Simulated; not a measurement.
# Cd_Al in Al2O3 (R-3c), charge 0, part 2 of 2

One charge state (0) of a substitutional impurity in Al2O3 (R-3c), run in a cell of 80 host atoms with 1 Al taken out and 1 Cd put in.

Plane-wave PAW DFT, PBEsol; relaxation and single points of a defect supercell.

So far: The starting structure; Geometry, PBEsol.

### 2. Geometry, PBEsol (continued)

Level of this step: plane-wave PAW DFT, PBEsol; relaxation of all atoms of a defect supercell; PAW set soft_1.

Relaxation path:

```
step  energy less that of the first step (eV)  largest force component (eV/Å)
   1                                   0.0000                          7.2915
   2                                  -3.9197                          2.4258
   3                                  -5.1048                          0.3257
   4                                  -5.1141                          0.1016
   5                                  -5.1180                          0.0137
   6                                  -5.1180                          0.0137
```

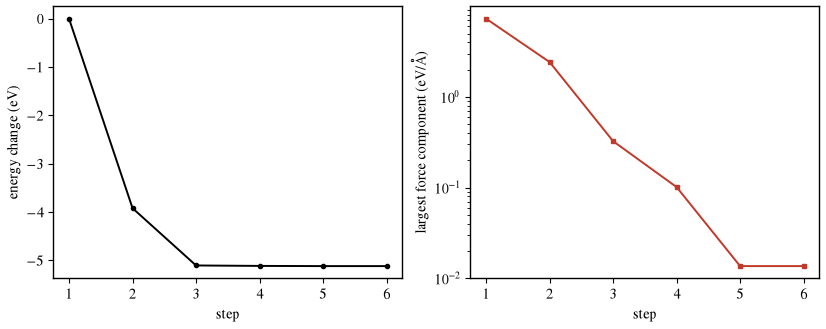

Energy and largest force along the relaxation.

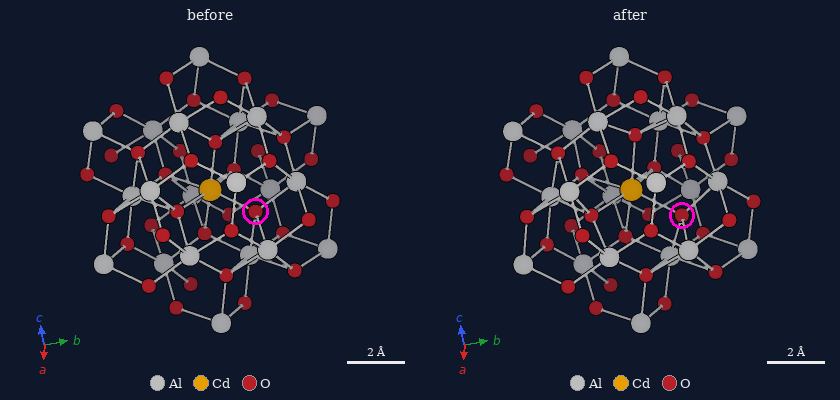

Before and after: the atoms that start within 5 Å of the centre. O26, which moves most, is ringed if it is among them.

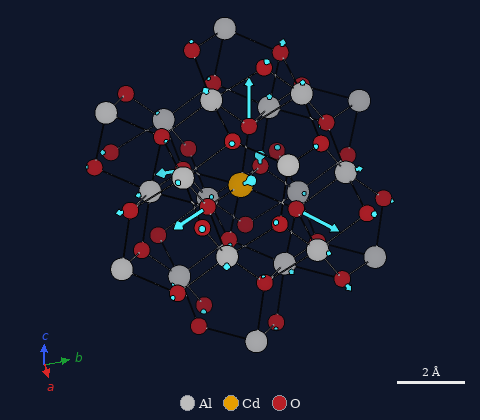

Displacements in the relaxation from the typed sites near the centre, exaggerated, the mean shift taken out; the longest in the cell stands for 0.26 Å.

The atoms that moved most (Å, from the sites as typed, ahead of the random displacement, the mean shift of all atoms taken out):

```
atom      dx      dy      dz  length
 O26  -0.120   0.231   0.043   0.264
 O49   0.260  -0.011   0.043   0.263
 O20  -0.139  -0.219   0.043   0.263
 Cd2   0.000   0.000   0.176   0.176
 O18   0.092  -0.049  -0.110   0.151
 O47  -0.003   0.103  -0.109   0.150
 O25  -0.088  -0.055  -0.109   0.150
 O79  -0.007   0.056  -0.009   0.057
```

The largest force component ends at 0.0137 eV/Å, within the tolerance of 0.02 eV/Å. The energy fell by 5.12 eV, counted from the randomly displaced start.

Neighbours of Cd2 at the end:

```
atom  distance (Å)
 O49         2.046
 O20         2.047
 O26         2.047
 O47         2.236
 O25         2.236
 O18         2.237
 Al1         2.812
Al63         2.875
Al53         2.875
Al33         2.875
```

### 3. Single point

Defect states can disperse in a cell of this size, so the energy is taken again at a 2×2×2 shifted mesh, on the relaxed structure. This run also reports how far each state near the gap is spread, and the spin density at the nuclei.

The sampling is now a 2×2×2 shifted mesh.

The input, q0_M1.point/input.yaml:

```yaml
crystal:
  checkpoint: "../q0_M1.relax.run"
  host: checkpoint
basis:
  ecutwfc: 420
  xc_grid: 2
hamiltonian:
  xc: pbesol
  pseudopotentials: { kind: paw, paw: { folder: soft_1 }, xc_functional: pbe }
kpoints:
  mp_grid: { grid: [2, 2, 2], shift: [0.5, 0.5, 0.5] }
magnetization:
  spin_polarized: true
  initial_magnetization: 1
  spin_locking: { lock_magnetization: hard }
scf:
  occupations: { method: fermi_dirac, width: 0.01 }
  max_iter: 100
output:
  forces: true
  eigenvalues: true
  charged_corrections:
    epsilon: [3.29, 3.29, 3.26]
    static_epsilon: [9.66, 9.66, 11.75]
    defect_position: [0.426023, 0.426023, 0.426023]
  eigenstates: { localisation: true }
  populations: true
  efg: {}
checkpoint:
  read: "../q0_M1.relax.run"
  write: "../q0_M1.point.run"
  compress: false
  write_wavefunctions: false
  write_every: 100000
```

Command:

```sh
$ dft run input.yaml --threads 4 --pin off --max-ram 7536MiB --backend cpu --events-out ev --progress --plain --runs-dir out
```

Numbers of over 12 decimals in the logs are rounded to 6 here.

The program printed:

```text
[...]
crystal.checkpoint: the structure is that of <dir>, a `relax` run, at its step 6: its result, under pbesol at a charge of 0 e; 80 atoms read, 0 with a starting moment; crystal.structure_sha256 for this input is
Cd: output.efg is read without spin–orbit coupling, which moves field gradients at and beside such atoms by some per cent and up to a factor of two; PAW files take it under magnetization.noncollinear and magnetization.spin_orbit
[...]
Crystal: 80 atoms, lattice volume = 684.717 Å³
Basis set: ecut = 420 eV, 13355 PW (Γ), exchange–correlation on 144×144×144 points (8 copies of the dense FFT grid, shifted against one another)
Bands: 281, of which v1, the nominal top of the filled ones, is band 201 counted from 1 (200 counted from 0)
Symmetry: 1 space group operations
[...]
k-points: 4 of 8 (time reversal used)
[...]
Starting moments: Σ|m| = 1 μB on 80 of 80 sites; this step starts from the density that it was given
[...]
SCF iter  11: F=-51482.667224 eV  HF=-51482.667224 eV  |F-HF|=7.49e-10  |Δ(HF+E_count)|=  4.51e-10  Δρ=2.54e-7 (↑1.75e-7 ↓2.54e-7)  dr2=9.51e-10  dr2_m=3.11e-11  M=1.000 μB ∫|m|=1.088 μB  ethr=1.83e-12  ⟨swp⟩=2.0  Hψ=3881  notcnv=0
SCF 1 converged in 11 iterations: F = -51482.667224 eV  dr2 = 9.51e-10
[...]
SCF converged after 11 iterations
Stability checked in part: among states of this total moment the steps that led to this state did not find it unstable. No probe was made; neither looks for a lower state of another moment (fixed_total_moment; see scf.lower_state_search)
Magnetization: 1.0000 μB (201.0000 up, 200.0000 down)
Absolute magnetization: 1.0877 μB (∫|ρ↑−ρ↓|, with the PAW one-centre terms)
[...]
Per-site moments (μB) at R_I (Å): [(-0.000709741, 0.772353), (0.124883, 0.844164), (-4.5351991974877e-5, 0.767279), [... 77 left out ...]
Free energy (F): -51482.667224 eV
[...]
Internal energy: -51482.662825 eV  (E = F + TS)
E sigma→0 (E₀):  -51482.665025 eV
Entropy (-TS):   -0.004399 eV (-0.055 meV/atom)
Fermi energy:    8.440386 (↑ 11.135108, ↓ 8.440386) eV
[...]
--- Forces (eV/Å), atoms counted from 1 ---
  atom   1  Al    -0.00038123     0.00247387    -0.00564714
  atom   2  Cd    -0.00523972     0.00231744    -0.01980742
  [... 15 atoms left out ...]
  atom  18  O      0.01679104     0.00578981     0.02497661
  [... 1 atom left out ...]
  atom  20  O     -0.02322652    -0.00469070    -0.00800714
  [... 4 atoms left out ...]
  atom  25  O     -0.00577762    -0.01771567     0.02000809
  atom  26  O      0.00799877     0.01772248    -0.01868146
  [... 6 atoms left out ...]
  atom  33  Al     0.01812157     0.01488948    -0.00107974
  [... 13 atoms left out ...]
  atom  47  O     -0.01425529     0.01388963     0.02068894
  [... 1 atom left out ...]
  atom  49  O      0.01613436    -0.01530455    -0.01329908
  [... 3 atoms left out ...]
  atom  53  Al    -0.01691190     0.01669041     0.00092203
  [... 27 atoms left out ...]
  max |Σ_I F_I| component: 5.07e-6 eV/Å
--- PAW observables at the nuclei: V_zz in 10²¹ V/m², potentials from the cell's mean, atoms counted from 1 ---
  atom   1  Al V_zz =    +0.729031   η = 0.0035   by run symmetry: allowed
            electrostatic potential = -1231.834348 V   contact ρ = 10081.633277 e/Å³   contact ρ_s (e/Å³): all electrons -0.034304, valence -0.034785
  atom   2  Cd V_zz =    +6.108410   η = 0.0157   by run symmetry: allowed
[...]
atom  18  O  V_zz =    -3.132063   η = 0.5923   by run symmetry: allowed
[...]
atom  20  O  V_zz =    -3.885903   η = 0.6720   by run symmetry: allowed
[...]
atom  25  O  V_zz =    -3.140256   η = 0.5877   by run symmetry: allowed
[...]
atom  26  O  V_zz =    -3.858784   η = 0.6553   by run symmetry: allowed
[...]
atom  33  Al V_zz =    -0.541658   η = 0.5632   by run symmetry: allowed
[...]
atom  47  O  V_zz =    -3.149660   η = 0.5848   by run symmetry: allowed
[...]
atom  49  O  V_zz =    -3.891059   η = 0.6765   by run symmetry: allowed
[...]
atom  53  Al V_zz =    -0.540320   η = 0.5739   by run symmetry: allowed
[...]
--- Band table (eV; the first three rows and the last of 8) ---
[...]
[... further k-points left out ...]
--- Löwdin populations: 80 sites ---
  site symbol       q [e]    m [muB]
     0     Al      1.7942    -0.0044
     1     Cd     18.3078     0.0999
  [... 15 atoms left out ...]
    17      O      6.7864     0.1112
  [... 1 atom left out ...]
    19      O      6.8081     0.1191
  [... 4 atoms left out ...]
    24      O      6.7855     0.1133
    25      O      6.8090     0.1171
  [... 6 atoms left out ...]
    32     Al      1.7807    -0.0038
  [... 13 atoms left out ...]
    46      O      6.7856     0.1131
  [... 1 atom left out ...]
    48      O      6.8078     0.1197
  [... 3 atoms left out ...]
    52     Al      1.7807    -0.0037
  [... 27 atoms left out ...]
  spilling = 0.007769 (of n_electrons = 401.000000)
```

It took 2.8 min on 4 threads of Arm Neoverse V1, shared host; peak memory 4.1 GiB.

In the SCF lines HF is the Harris–Foulkes energy and dr2 the Hartree energy of the density residual, in eV; the loop may stop once dr2 is under the threshold and the program's other checks hold. Hψ counts applications of the Hamiltonian.

Under PBEsol at a 2×2×2 shifted mesh the largest force component on this structure is 0.05 eV/Å.

From eigenstates.tsv, first k-point; energies on the run's zero. The participation number counts the atoms that a state is spread over, of 80; bands count from 0.

```
spin  band  energy (eV)  occupation  participation  largest share on  share
down   194        7.551        1.00           42.9               O70   0.05
down   195        7.638        1.00           43.6                O9   0.04
down   196        7.642        1.00           26.6               O18   0.09
down   197        7.770        1.00           39.6               O47   0.05
down   198        7.772        1.00           46.0               O18   0.05
down   199        8.431        0.72           12.1               Cd2   0.14
down   200        8.488        0.01           12.7               Cd2   0.13
down   201       14.048        0.00           64.6               Cd2   0.06
down   202       15.409        0.00           31.0               Cd2   0.13
down   203       16.008        0.00           29.8               Cd2   0.14
down   204       16.688        0.00           64.6               O36   0.02
  up   195        7.562        1.00           39.7               O47   0.05
  up   196        7.588        1.00           45.5               O18   0.03
  up   197        7.715        1.00           45.5               O59   0.04
  up   198        7.729        1.00           48.9               O27   0.03
  up   199        8.187        1.00           13.4               Cd2   0.13
  up   200        8.248        1.00           14.0               Cd2   0.12
  up   201       14.021        0.00           60.9               Cd2   0.06
  up   202       15.359        0.00           27.2               Cd2   0.15
  up   203       15.967        0.00           33.9               Cd2   0.13
  up   204       16.676        0.00           64.3               O36   0.02
  up   205       16.812        0.00           57.2               O50   0.04
```

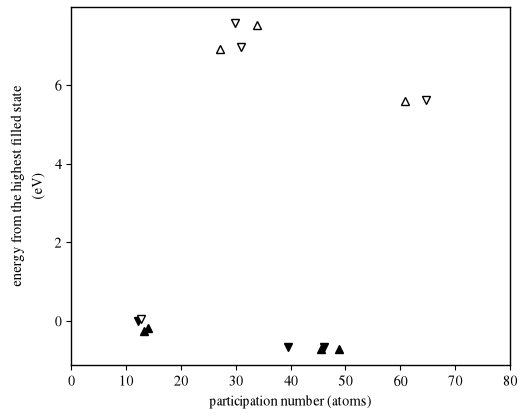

States next to the filling edge at the first k-point: energy against spread. Filled marks are occupied, open marks empty; triangles up and down are the spins.

Löwdin populations of the atoms near the centre, and their excess over far atoms of the same element, which can also hold differences between inequivalent host sites (the log counts sites from 0):

```
atom  distance from the centre (Å)  electrons  excess
 Cd2                          0.17     18.308       -
 O20                          2.11      6.808   0.035
 O25                          2.11      6.785   0.012
 O18                          2.11      6.786   0.013
 O49                          2.11      6.808   0.035
 O26                          2.12      6.809   0.036
 O47                          2.12      6.786   0.012
 Al1                          2.64      1.794   0.050
```

The largest moments in the atoms' spheres: Cd2 0.12, O49 0.10, O20 0.10, O26 0.09, O25 0.09, O47 0.09 μB.

Isotropic hyperfine couplings from the contact spin densities (Fermi contact term with core polarisation, no dipolar part), the largest:

```
atom  isotope  distance from the centre (Å)  contact spin density (e/Å³)  A (MHz)
 Cd2    111Cd                          0.17                        -1.74    246.1
 O25      17O                          2.11                        0.101     -9.0
 O47      17O                          2.12                        0.100     -9.0
 O18      17O                          2.11                       0.0975     -8.8
Al71     27Al                          5.76                      -0.0344     -5.9
 Al1     27Al                          2.64                      -0.0343     -5.9
Al33     27Al                          2.84                      -0.0343     -5.9
Al53     27Al                          2.84                      -0.0340     -5.9
Al63     27Al                          2.84                      -0.0340     -5.9
 O49      17O                          2.11                       0.0651     -5.8
```

From the caveats of place-levels on the PBEsol run of this state at a 2×2×2 shifted mesh, each cut to its opening words:

- charge 0 (1 μB): its alignment with the host at atomic sites is doubtful: the mean over the far sites moves by -0.0558 eV from their farther parts to their nearer, more than [...]
- charge 0 (1 μB): its displacements don't fall off away from the defect: farther atoms stand 0.011 Å off the host's places

### 4. Outcome

| Property | Result |
| --- | --- |
| charge | 0 |
| total moment | 1.00 μB, locked in the input |
| energy gained in the first finished relaxation of this state as set up | 5.12 eV, from the randomly displaced start |
| largest displacement from the ideal sites | 0.26 Å |
| neighbours of Cd2 | O 2.05, O 2.05, O 2.05, O 2.24, O 2.24, O 2.24 Å |
| move of Cd2 off its site | 0.18 Å |
| states at the filling edge | filled in part |
| largest moment in an atom's sphere | 0.12 μB on Cd2 |

What this shows: At charge 0 the cell relaxes by 5.12 eV from its start (a figure that depends in part on that start) in its first finished relaxation; after the last one (PBEsol) atoms stand up to 0.26 Å from the ideal sites. place-levels (PBEsol) holds charge 0 at 1 μB, and puts (+1/0) at 0.34 eV and (0/−1) at 0.95 eV above the valence top, with a gap of 6.04 eV. The energy fell by 5.118 eV from the randomly displaced start; against the sites as typed, O26 ends farthest off, by 0.26 Å, once the mean shift is taken out. Under PBEsol at a 2×2×2 shifted mesh, some levels at the filling edge are filled in part, under a smearing of 0.01 eV. What this leaves open: PBEsol makes the gap too small and tends to spread out bound carriers; spin–orbit coupling, which can matter with heavy atoms, is left out.

[Logs are printed without paths, hosts, clocks, repeated set-up lines and the standing remarks that a program may print on its own settings, such as how far it seeks lower states.]

[Hosts, paths, dates, database ids (printed as entryN), source tags and the programs' standing remarks are cut or masked in the printed files.]

[A defect's name tells the site on which it was built; relaxed atoms can leave that site.]

[For some hosts the program warned that the k-mesh of the response run may be too coarse for force constants and the static dielectric constant; such warnings are not shown here.]
